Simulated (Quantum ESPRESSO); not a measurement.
# Energy of MnHg against its magnetic moment

MnHg (space group P4/mmm, No. 123), with a = 3.288 Å and c = 3.313 Å. The total spin moment was held at a series of values (the cell holds 2 atoms), calculated in Quantum ESPRESSO with the PBEsol functional (a plane-wave cutoff of 544 eV and 8 × 8 × 8 k-points). The second plot shows the slope dE/dM, which is the magnetic field needed to hold each moment (1 meV/μB is 17.3 T). Energies count from the state without a moment.

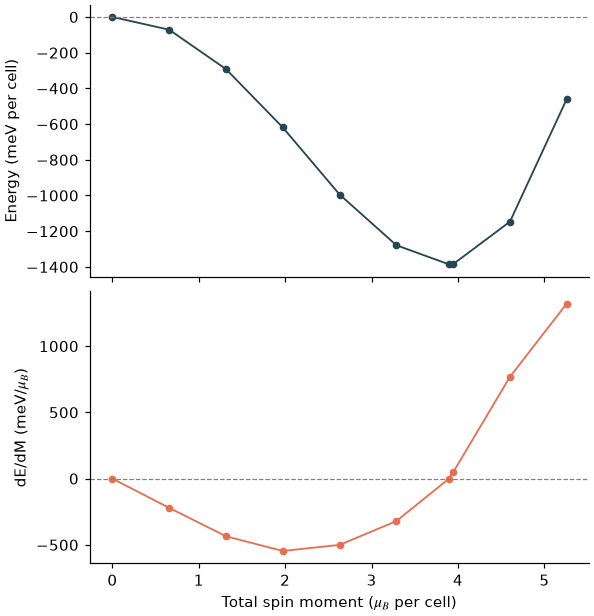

The energy falls as soon as a moment forms, so the state without spin is unstable, as by Stoner's criterion. A run with a free moment settles at 3.90 μB per cell, where the slope vanishes. The lowest point of the curve is 1390 meV below the state without spin. Holding 5.26 μB would take about 23000 T, far more than any laboratory magnet gives. Antiferromagnetic orders need runs of their own, so this doesn't tell whether one of them lies lower.

Wall times in the study that this comes from, which may hold more runs than are used here (Quantum ESPRESSO's pw.x, SCF, PBEsol, spin-polarised, MnHg, 2 atoms, k-mesh 8×8×8, cutoff 544.2 eV): 10 runs, 24 to 37 s each, on 2 MPI ranks of Arm Neoverse V1, shared host.

[This study's Quantum ESPRESSO runs used version 7.5.]
